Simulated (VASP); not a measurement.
# Selenium: molecular dynamics, part 2 of 3

What do the atoms of Selenium do when heated? The start is a cell from a database of measured crystal structures.

VASP 6.6.1; PBE; plane waves and PAW (Se).

So far. Step 2 (Relax the host): The run ended after 14 ionic steps, 0.040 eV below its first step, once forces and stress met EDIFFG = -0.02. Step 3 (Relax the host again, on a new basis): The start already met the threshold, so nothing moved.

## (4) Molecular dynamics

System of this step: Selenium. Symmetry: P3_121, No. 152, trigonal system. The conventional cell has a = 4.514 Å, b = 4.514 Å, c = 5.045 Å, α = 90.00°, β = 90.00°, γ = 120.00°. Nearest to Se lie 2 Se at 2.40 Å. Se has 2 Se at 2.40 Å nearest.

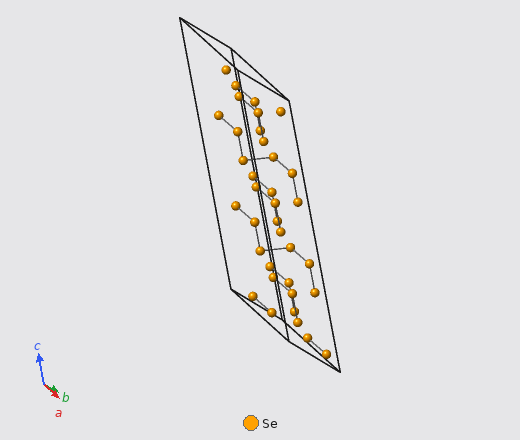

The cell of this step (selenium orange). Bonds to atoms that aren't drawn are left out.

Few k-points, a looser threshold and, at fixed cell, a modest cutoff make many steps affordable, at some cost in the accuracy of forces and more in that of pressure. The electronic smearing is set to the highest ionic temperature of the stage, and to no less than 300 K.

INCAR reads:

```
SYSTEM = Se
PREC = Normal
ENCUT = 220
EDIFF = 1E-04
NELM = 120
ISMEAR = -1
SIGMA = 0.1034
LREAL = Auto
ALGO = VeryFast
GGA = PE
NBANDS = 136
LWAVE = .FALSE.
LCHARG = .FALSE.
NCORE = 4
LASPH = .TRUE.
IBRION = 0
NSW = 350
POTIM = 2
TEBEG = 1200
TEEND = 1200
ISYM = 0
ISIF = 2
NELMIN = 4
MAXMIX = 40
NBLOCK = 1
RANDOM_SEED = 133237 0 0
NWRITE = 1
MDALGO = 2
SMASS = 1
```

POSCAR reads:

```
Se
1.0
   -6.7714023035      3.9094709427      5.0451879035
    6.7714023035     -3.9094709427      5.0451879035
    6.7714023033     11.7284128281    -15.1355637105
Se
36
Direct
    0.3901567544      0.3901567544      0.2601045029
    0.8901567544      0.8901567544      0.2601045029
    0.8901567544      0.3901567544      0.4267711696
    0.3901567544      0.8901567544      0.4267711696
    0.3901567544      0.3901567544      0.5934378363
    0.8901567544      0.8901567544      0.5934378363
    0.8901567544      0.3901567544      0.7601045029
    0.3901567544      0.8901567544      0.7601045029
    0.3901567544      0.3901567544      0.9267711696
    0.8901567544      0.8901567544      0.9267711696
    0.8901567544      0.3901567544      0.0934378363
    0.3901567544      0.8901567544      0.0934378363
    0.4431765790      0.3333333334      0.0366144152
    0.9431765790      0.8333333333      0.0366144152
    0.9431765790      0.3333333334      0.2032810819
    0.4431765789      0.8333333333      0.2032810819
    0.4431765790      0.3333333334      0.3699477485
    0.9431765790      0.8333333334      0.3699477485
    0.9431765790      0.3333333334      0.5366144152
    0.4431765790      0.8333333334      0.5366144152
    0.4431765790      0.3333333334      0.7032810819
    0.9431765790      0.8333333334      0.7032810819
    0.9431765790      0.3333333333      0.8699477485
    0.4431765790      0.8333333334      0.8699477485
    0.1666666667      0.2765099123      0.0366144152
    0.6666666666      0.7765099122      0.0366144152
    0.6666666667      0.2765099123      0.2032810819
    0.1666666666      0.7765099122      0.2032810819
    0.1666666667      0.2765099123      0.3699477485
    0.6666666667      0.7765099122      0.3699477485
    0.6666666667      0.2765099123      0.5366144152
    0.1666666667      0.7765099123      0.5366144152
    0.1666666667      0.2765099123      0.7032810819
    0.6666666667      0.7765099123      0.7032810819
    0.6666666667      0.2765099123      0.8699477485
    0.1666666667      0.7765099123      0.8699477485
```

KPOINTS reads:

```
Automatic mesh
0
Gamma
1 1 1
0 0 0
```

Potentials, in the order of the species: Se (PBE family, release 64).

Started as:

```
mpirun -np 4 vasp_gam
```

The program printed:

```text
[banner, memory and clock lines left out]
running    4 mpi-ranks, on    1 nodes
 distrk:  each k-point on    4 cores,    1 groups
 distr:  one band on    4 cores,    1 groups

 POSCAR found type information on POSCAR Se
 POSCAR found :  1 types and      36 ions
 LDA part: xc-table for (Slater+PW92), standard interpolation
 POSCAR, INCAR and KPOINTS ok, starting setup
 FFT: planning ... GRIDC
 FFT: planning ... GRID_SOFT
 FFT: planning ... GRID
 WAVECAR not read
 prediction of wavefunctions initialized - no I/O
 entering main loop
       N       E                     dE             d eps       ncg     rms          rms(c)
RMM:   1     0.218154710381E+04    0.21815E+04   -0.45226E+04   136   0.608E+02
RMM:   2     0.701420461324E+03   -0.14801E+04   -0.15259E+04   136   0.181E+02
RMM:   3     0.228283889472E+03   -0.47314E+03   -0.57388E+03   136   0.116E+02
RMM:   4     0.241135557588E+02   -0.20417E+03   -0.20138E+03   136   0.814E+01
RMM:   5    -0.583692178188E+02   -0.82483E+02   -0.74414E+02   136   0.450E+01
RMM:   6    -0.933418018495E+02   -0.34973E+02   -0.29562E+02   136   0.291E+01
RMM:   7    -0.109512845588E+03   -0.16171E+02   -0.14264E+02   136   0.172E+01
RMM:   8    -0.118394704208E+03   -0.88819E+01   -0.74805E+01   136   0.123E+01
RMM:   9    -0.126819467912E+03   -0.84248E+01   -0.80074E+01   344   0.797E+00
RMM:  10    -0.128585751240E+03   -0.17663E+01   -0.16933E+01   348   0.258E+00
RMM:  11    -0.128932791730E+03   -0.34704E+00   -0.30328E+00   348   0.903E-01
RMM:  12    -0.128987135774E+03   -0.54344E-01   -0.48357E-01   348   0.376E-01    0.229E+01
RMM:  13    -0.128151002991E+03    0.83613E+00   -0.68235E-01   275   0.160E+00    0.139E+01
RMM:  14    -0.127895213552E+03    0.25579E+00   -0.13958E+00   306   0.245E+00    0.747E-01
RMM:  15    -0.127878838132E+03    0.16375E-01   -0.13330E-01   276   0.777E-01    0.186E-01
RMM:  16    -0.127883055518E+03   -0.42174E-02   -0.37692E-02   307   0.282E-01    0.111E-01
RMM:  17    -0.127883842476E+03   -0.78696E-03   -0.70093E-03   325   0.104E-01    0.618E-02
RMM:  18    -0.127884057224E+03   -0.21475E-03   -0.14272E-03   253   0.538E-02    0.245E-02
RMM:  19    -0.127884100346E+03   -0.43121E-04   -0.51830E-04   201   0.261E-02
      1 T=  1199. E= -.12246124E+03 F= -.12788410E+03 E0= -.12787993E+03  EK= 0.54229E+01 SP= 0.00E+00 SK= 0.00E+00
 bond charge predicted
       N       E                     dE             d eps       ncg     rms          rms(c)
RMM:   1    -0.127813431548E+03    0.70626E-01   -0.41764E+00   272   0.367E+00    0.390E-01
RMM:   2    -0.127838248769E+03   -0.24817E-01   -0.35163E-01   272   0.132E+00    0.285E-01
RMM:   3    -0.127844495593E+03   -0.62468E-02   -0.64006E-02   277   0.481E-01    0.238E-01
RMM:   4    -0.127845503908E+03   -0.10083E-02   -0.16911E-02   311   0.211E-01    0.172E-01
RMM:   5    -0.127845671467E+03   -0.16756E-03   -0.53004E-03   273   0.120E-01    0.699E-02
RMM:   6    -0.127845588551E+03    0.82916E-04   -0.14432E-03   273   0.518E-02    0.447E-02
RMM:   7    -0.127845532480E+03    0.56071E-04   -0.66677E-04   243   0.336E-02
      2 T=  1191. E= -.12245569E+03 F= -.12784553E+03 E0= -.12784113E+03  EK= 0.53899E+01 SP= -.57E-04 SK= 0.13E-06
[... from here on, the cycles between the ionic steps are left out ...]
      6 T=  1103. E= -.12245613E+03 F= -.12743662E+03 E0= -.12743124E+03  EK= 0.49913E+01 SP= -.11E-01 SK= 0.61E-03
     11 T=   933. E= -.12245525E+03 F= -.12656143E+03 E0= -.12655306E+03  EK= 0.42200E+01 SP= -.14E+00 SK= 0.22E-01
     16 T=   839. E= -.12245468E+03 F= -.12584049E+03 E0= -.12582737E+03  EK= 0.37948E+01 SP= -.54E+00 SK= 0.14E+00
     21 T=   897. E= -.12245566E+03 F= -.12553803E+03 E0= -.12551881E+03  EK= 0.40562E+01 SP= -.13E+01 SK= 0.36E+00
     26 T=  1023. E= -.12245648E+03 F= -.12521776E+03 E0= -.12518962E+03  EK= 0.46282E+01 SP= -.24E+01 SK= 0.58E+00
     31 T=  1135. E= -.12245620E+03 F= -.12454427E+03 E0= -.12450014E+03  EK= 0.51367E+01 SP= -.38E+01 SK= 0.71E+00
     36 T=  1230. E= -.12245561E+03 F= -.12360704E+03 E0= -.12353809E+03  EK= 0.55624E+01 SP= -.51E+01 SK= 0.73E+00
     41 T=  1334. E= -.12245553E+03 F= -.12264190E+03 E0= -.12253940E+03  EK= 0.60346E+01 SP= -.65E+01 SK= 0.64E+00
     46 T=  1458. E= -.12245671E+03 F= -.12181208E+03 E0= -.12167208E+03  EK= 0.65959E+01 SP= -.77E+01 SK= 0.44E+00
     51 T=  1570. E= -.12245827E+03 F= -.12116501E+03 E0= -.12098835E+03  EK= 0.71044E+01 SP= -.86E+01 SK= 0.20E+00
     56 T=  1619. E= -.12245919E+03 F= -.12069643E+03 E0= -.12048407E+03  EK= 0.73233E+01 SP= -.91E+01 SK= 0.32E-01
     61 T=  1580. E= -.12246002E+03 F= -.12043498E+03 E0= -.12019110E+03  EK= 0.71497E+01 SP= -.92E+01 SK= 0.91E-02
     66 T=  1476. E= -.12246105E+03 F= -.12040363E+03 E0= -.12013693E+03  EK= 0.66777E+01 SP= -.88E+01 SK= 0.10E+00
     71 T=  1324. E= -.12246258E+03 F= -.12046826E+03 E0= -.12019237E+03  EK= 0.59886E+01 SP= -.82E+01 SK= 0.21E+00
     76 T=  1140. E= -.12246379E+03 F= -.12043565E+03 E0= -.12016605E+03  EK= 0.51559E+01 SP= -.74E+01 SK= 0.23E+00
     81 T=   974. E= -.12246459E+03 F= -.12031692E+03 E0= -.12006028E+03  EK= 0.44079E+01 SP= -.67E+01 SK= 0.15E+00
     86 T=   875. E= -.12246567E+03 F= -.12023284E+03 E0= -.11998557E+03  EK= 0.39582E+01 SP= -.62E+01 SK= 0.37E-01
     91 T=   851. E= -.12246672E+03 F= -.12021363E+03 E0= -.11997167E+03  EK= 0.38479E+01 SP= -.61E+01 SK= 0.16E-02
     96 T=   905. E= -.12246682E+03 F= -.12027958E+03 E0= -.12004317E+03  EK= 0.40963E+01 SP= -.64E+01 SK= 0.69E-01
    101 T=  1059. E= -.12246775E+03 F= -.12051752E+03 E0= -.12028492E+03  EK= 0.47926E+01 SP= -.69E+01 SK= 0.17E+00
    106 T=  1250. E= -.12247041E+03 F= -.12069597E+03 E0= -.12046243E+03  EK= 0.56561E+01 SP= -.76E+01 SK= 0.20E+00
    111 T=  1329. E= -.12247193E+03 F= -.12032817E+03 E0= -.12009000E+03  EK= 0.60108E+01 SP= -.83E+01 SK= 0.14E+00
    116 T=  1289. E= -.12247059E+03 F= -.11956005E+03 E0= -.11931983E+03  EK= 0.58315E+01 SP= -.88E+01 SK= 0.87E-01
    121 T=  1304. E= -.12247028E+03 F= -.11916222E+03 E0= -.11892218E+03  EK= 0.58972E+01 SP= -.93E+01 SK= 0.56E-01
    126 T=  1418. E= -.12247278E+03 F= -.11933381E+03 E0= -.11908970E+03  EK= 0.64134E+01 SP= -.96E+01 SK= 0.17E-01
    131 T=  1481. E= -.12247405E+03 F= -.11953498E+03 E0= -.11927925E+03  EK= 0.67017E+01 SP= -.96E+01 SK= 0.22E-02
    136 T=  1404. E= -.12247377E+03 F= -.11945095E+03 E0= -.11917680E+03  EK= 0.63504E+01 SP= -.94E+01 SK= 0.48E-01
    141 T=  1230. E= -.12247371E+03 F= -.11914461E+03 E0= -.11885196E+03  EK= 0.55643E+01 SP= -.90E+01 SK= 0.91E-01
    146 T=  1041. E= -.12247410E+03 F= -.11873246E+03 E0= -.11843141E+03  EK= 0.47078E+01 SP= -.85E+01 SK= 0.66E-01
    151 T=   898. E= -.12247493E+03 F= -.11832849E+03 E0= -.11802938E+03  EK= 0.40604E+01 SP= -.82E+01 SK= 0.94E-02
    156 T=   839. E= -.12247578E+03 F= -.11805014E+03 E0= -.11775323E+03  EK= 0.37969E+01 SP= -.82E+01 SK= 0.18E-01
    161 T=   868. E= -.12247682E+03 F= -.11788925E+03 E0= -.11758978E+03  EK= 0.39256E+01 SP= -.87E+01 SK= 0.14E+00
    166 T=   961. E= -.12247700E+03 F= -.11772535E+03 E0= -.11741708E+03  EK= 0.43456E+01 SP= -.94E+01 SK= 0.32E+00
    171 T=  1118. E= -.12247726E+03 F= -.11755485E+03 E0= -.11723610E+03  EK= 0.50588E+01 SP= -.10E+02 SK= 0.46E+00
    176 T=  1344. E= -.12247828E+03 F= -.11744650E+03 E0= -.11712235E+03  EK= 0.60807E+01 SP= -.12E+02 SK= 0.44E+00
    181 T=  1577. E= -.12248098E+03 F= -.11734861E+03 E0= -.11702141E+03  EK= 0.71326E+01 SP= -.12E+02 SK= 0.23E+00
    186 T=  1708. E= -.12248213E+03 F= -.11719738E+03 E0= -.11686487E+03  EK= 0.77257E+01 SP= -.13E+02 SK= 0.31E-01
    191 T=  1728. E= -.12248171E+03 F= -.11729432E+03 E0= -.11696079E+03  EK= 0.78175E+01 SP= -.13E+02 SK= 0.33E-01
    196 T=  1643. E= -.12248255E+03 F= -.11772034E+03 E0= -.11739235E+03  EK= 0.74336E+01 SP= -.12E+02 SK= 0.27E+00
    201 T=  1419. E= -.12248170E+03 F= -.11804362E+03 E0= -.11771997E+03  EK= 0.64188E+01 SP= -.11E+02 SK= 0.56E+00
    206 T=  1143. E= -.12248192E+03 F= -.11816081E+03 E0= -.11783779E+03  EK= 0.51698E+01 SP= -.10E+02 SK= 0.64E+00
    211 T=   925. E= -.12248237E+03 F= -.11822754E+03 E0= -.11790584E+03  EK= 0.41854E+01 SP= -.89E+01 SK= 0.47E+00
    216 T=   812. E= -.12248337E+03 F= -.11839048E+03 E0= -.11807594E+03  EK= 0.36755E+01 SP= -.80E+01 SK= 0.21E+00
    221 T=   810. E= -.12248418E+03 F= -.11872602E+03 E0= -.11842685E+03  EK= 0.36624E+01 SP= -.75E+01 SK= 0.35E-01
    226 T=   905. E= -.12248494E+03 F= -.11923041E+03 E0= -.11895358E+03  EK= 0.40962E+01 SP= -.74E+01 SK= 0.25E-02
    231 T=  1066. E= -.12248603E+03 F= -.11978051E+03 E0= -.11952709E+03  EK= 0.48231E+01 SP= -.76E+01 SK= 0.39E-01
    236 T=  1228. E= -.12248733E+03 F= -.12016869E+03 E0= -.11993364E+03  EK= 0.55558E+01 SP= -.79E+01 SK= 0.53E-01
    241 T=  1336. E= -.12248776E+03 F= -.12029770E+03 E0= -.12007238E+03  EK= 0.60423E+01 SP= -.83E+01 SK= 0.29E-01
    246 T=  1379. E= -.12248888E+03 F= -.12027711E+03 E0= -.12005476E+03  EK= 0.62366E+01 SP= -.85E+01 SK= 0.36E-02
    251 T=  1327. E= -.12249020E+03 F= -.12004333E+03 E0= -.11981969E+03  EK= 0.60053E+01 SP= -.85E+01 SK= 0.26E-02
    256 T=  1185. E= -.12249027E+03 F= -.11953326E+03 E0= -.11930563E+03  EK= 0.53607E+01 SP= -.83E+01 SK= 0.85E-02
    261 T=  1059. E= -.12249046E+03 F= -.11907143E+03 E0= -.11883944E+03  EK= 0.47912E+01 SP= -.82E+01 SK= 0.13E-02
    266 T=  1031. E= -.12249117E+03 F= -.11891995E+03 E0= -.11868652E+03  EK= 0.46645E+01 SP= -.82E+01 SK= 0.57E-02
    271 T=  1124. E= -.12249238E+03 F= -.11915841E+03 E0= -.11892499E+03  EK= 0.50831E+01 SP= -.84E+01 SK= 0.27E-01
    276 T=  1256. E= -.12249452E+03 F= -.11947847E+03 E0= -.11924293E+03  EK= 0.56813E+01 SP= -.87E+01 SK= 0.28E-01
    281 T=  1296. E= -.12249488E+03 F= -.11941438E+03 E0= -.11917444E+03  EK= 0.58622E+01 SP= -.90E+01 SK= 0.12E-01
    286 T=  1231. E= -.12249464E+03 F= -.11897920E+03 E0= -.11873387E+03  EK= 0.55688E+01 SP= -.91E+01 SK= 0.39E-02
    291 T=  1150. E= -.12249445E+03 F= -.11851287E+03 E0= -.11826047E+03  EK= 0.52019E+01 SP= -.92E+01 SK= 0.50E-02
    296 T=  1132. E= -.12249511E+03 F= -.11829079E+03 E0= -.11802751E+03  EK= 0.51198E+01 SP= -.93E+01 SK= 0.13E-01
    301 T=  1182. E= -.12249646E+03 F= -.11831218E+03 E0= -.11803510E+03  EK= 0.53482E+01 SP= -.96E+01 SK= 0.22E-01
    306 T=  1263. E= -.12249748E+03 F= -.11844191E+03 E0= -.11815060E+03  EK= 0.57142E+01 SP= -.98E+01 SK= 0.17E-01
    311 T=  1337. E= -.12249886E+03 F= -.11859808E+03 E0= -.11829492E+03  EK= 0.60467E+01 SP= -.10E+02 SK= 0.39E-02
    316 T=  1359. E= -.12250030E+03 F= -.11868089E+03 E0= -.11837193E+03  EK= 0.61488E+01 SP= -.10E+02 SK= 0.18E-02
    321 T=  1295. E= -.12250192E+03 F= -.11855730E+03 E0= -.11824783E+03  EK= 0.58596E+01 SP= -.98E+01 SK= 0.18E-01
    326 T=  1175. E= -.12250230E+03 F= -.11827020E+03 E0= -.11796269E+03  EK= 0.53172E+01 SP= -.96E+01 SK= 0.25E-01
    331 T=  1085. E= -.12250251E+03 F= -.11807349E+03 E0= -.11776849E+03  EK= 0.49100E+01 SP= -.94E+01 SK= 0.12E-01
    336 T=  1094. E= -.12250309E+03 F= -.11821055E+03 E0= -.11790915E+03  EK= 0.49492E+01 SP= -.92E+01 SK= 0.71E-03
    341 T=  1197. E= -.12250479E+03 F= -.11867962E+03 E0= -.11838214E+03  EK= 0.54155E+01 SP= -.92E+01 SK= 0.18E-03
    346 T=  1307. E= -.12250618E+03 F= -.11917782E+03 E0= -.11887813E+03  EK= 0.59124E+01 SP= -.92E+01 SK= 0.62E-03
    349 T=  1335. E= -.12250698E+03 F= -.11936061E+03 E0= -.11905513E+03  EK= 0.60411E+01 SP= -.92E+01 SK= 0.57E-02
 bond charge predicted
 prediction of wavefunctions
       N       E                     dE             d eps       ncg     rms          rms(c)
RMM:   1    -0.119390011542E+03   -0.29447E-01   -0.15301E-01   356   0.394E-01    0.617E-02
RMM:   2    -0.119392725177E+03   -0.27136E-02   -0.27569E-02   364   0.245E-01    0.439E-02
RMM:   3    -0.119393372343E+03   -0.64717E-03   -0.65741E-03   350   0.992E-02    0.379E-02
RMM:   4    -0.119393447946E+03   -0.75603E-04   -0.85562E-04   204   0.334E-02
    350 T=  1336. E= -.12250717E+03 F= -.11939345E+03 E0= -.11908553E+03  EK= 0.60431E+01 SP= -.92E+01 SK= 0.89E-02
Information: wavefunction orthogonal band  128  0.8868
Information: wavefunction orthogonal band  133  0.8871
 bond charge predicted
 prediction of wavefunctions
 wavefunctions rotated
```

Elapsed: 32 min, on 4 MPI ranks of Intel Xeon 6975P-C (Granite Rapids), shared host; peak memory 0.64 GiB.

OUTCAR, selected parts (step 4):

```text
 Found      1 irreducible k-points:

   k-points           NKPTS =      1   k-points in BZ     NKDIM =      1   number of bands    NBANDS=    136

   dimension x,y,z NGX =    36 NGY =   36 NGZ =   80
   dimension x,y,z NGXF=    72 NGYF=   72 NGZF=  160

   ENCUT  =  220.0 eV  16.17 Ry    4.02 a.u.  11.25 11.25 24.56*2*pi/ulx,y,z

   NELECT =     216.0000    total number of electrons

 E-fermi :   2.0433

 k-point     1 :       0.0000    0.0000    0.0000
  band No.  band energies     occupation
    ...
    104       1.6326      1.96305
    105       1.6753      1.94464
    106       1.7572      1.88175
    107       1.8241      1.78579
    108       1.9569      1.39514
    109       2.1676      0.46251
    110       2.2016      0.35573
    111       2.3118      0.13879
    112       2.4400      0.04223
    113       2.4816      0.02846
    ...

  Total      -22.7823967     -3.2438104    -10.1338350     12.1167617     -9.5776394     14.8267590
  in kB      -34.1622174     -4.8640956    -15.1956916     18.1690914    -14.3616760     22.2327339
  external PRESSURE =     -18.0740015 kB  Pullay stress =       0.0000000 kB

  energy-cutoff  :      220.00
  volume of cell :     1068.47
      direct lattice vectors                 reciprocal lattice vectors
    -6.771402304  3.909470943  5.045187903     0.000000000  0.127894543  0.099104337
     6.771402304 -3.909470943  5.045187903     0.110759923  0.063947272  0.099104337
     6.771402303 11.728412828-15.135563710     0.036919974  0.063947272  0.000000000

 POSITION                                       TOTAL-FORCE (eV/Angst)
 -----------------------------------------------------------------------------------
      2.30496      1.67686     -0.23136        -1.132218      0.203696      0.255447
      2.49665      3.10464      4.38142        -0.030199     -0.563148     -0.066895
      5.59093      4.16400     -4.67567         0.008575     -0.778750      0.586253
      5.76382      3.01896     -0.45545        -0.161724     -0.559572      0.451730
      3.21656      7.08534     -4.77961        -0.169012      0.863207     -0.596155
      3.93564      6.49573      0.48571        -0.037153     -0.022601     -0.202815
      1.04376     10.92555     -4.95848        -0.448715     -1.245435      0.852827
      8.14513      6.65697     -4.81942         0.499644      0.598095      0.073169
      6.43213     11.13311    -10.43586        -0.088213     -0.937086      0.561698
      6.26314      9.66929     -5.23977        -0.069715      1.231526     -0.465475
     -2.43360      2.59750      4.73088        -0.334423      0.248499      0.378762
      3.86713     -2.21824      4.85886         0.003989      0.443386     -0.202616
     -0.13798      1.33075      3.31499         0.090078     -0.249515     -0.779109
      6.33348     11.56306     -7.10089         0.267883      0.197033      0.164490
     -2.78561      4.68929      3.21445         0.266862     -0.503918     -0.207720
      5.03997      1.20724      2.77367        -0.802029     -0.250131     -0.065560
     -0.66341      5.70201     -0.34081         0.554775     -0.610068      0.091543
      8.57264      1.36100     -1.46333         0.226377      0.630332     -0.034628
      6.52709      5.54250     -6.50463        -0.349669      1.122633     -0.672021
      5.57414      5.13007     -1.13138         0.150482      0.553172     -0.334222
      2.75036      8.97810     -6.34085         0.882128     -0.369817      0.370257
     11.06848      6.09852     -6.59886         0.260624     -0.772682     -0.005575
      2.09125     13.01917     -6.84093         0.223030     -0.230520     -0.206103
      8.27747      8.77232     -6.27820        -0.083431     -0.435650     -0.264923
      1.64374      0.15634      1.67274         0.488985      0.029226      0.056853
      1.54913     -0.65035      6.67221        -0.479323     -0.246049      0.473684
      0.17310      3.06125      1.24851         0.358194      0.655028     -0.502307
      6.07341     -0.59910      1.00481         0.833071      0.254082      0.367352
      3.23893      2.83935     -3.54546         0.036644      0.576636      0.361195
      2.45915      4.00146      1.50158        -0.745631      0.133906     -0.044762
      1.34336      8.94619     -3.13469         0.270551     -0.286028     -0.520216
      7.66964      4.22037     -3.22060        -0.006038      0.188559      0.121821
      5.54564      7.78432     -8.47155         0.047265      0.415003     -0.298833
      5.67382      8.51400     -2.79046        -0.300262     -0.435850     -0.007255
      3.45850     11.79958     -8.57179        -0.141811      0.038489      0.657409
     10.86829      7.69641     -8.65277        -0.105981      0.110787     -0.386297
 -----------------------------------------------------------------------------------
    total drift:                               -0.016388     -0.003524     -0.038997

  FREE ENERGIE OF THE ION-ELECTRON SYSTEM (eV)
  ---------------------------------------------------
  free  energy   TOTEN  =      -119.3934479457 eV

  energy  without entropy=     -118.7776120718  energy(sigma->0) =     -119.08553001

[... 3 further parts left out ...]
```

(Part 2 of 3 ends here.)

[Lines on the potential files, build, host, timing and source positions are cut from VASP's logs without a mark.]

[Logs are printed without paths, hosts, clocks, repeated set-up lines and the standing remarks that a program may print on its own settings, such as how far it seeks lower states.]

[Hosts, paths, dates, database ids (printed as entryN), source tags and the programs' standing remarks are cut or masked in the printed files.]

[Runs that stopped without an error message from VASP are left out.]
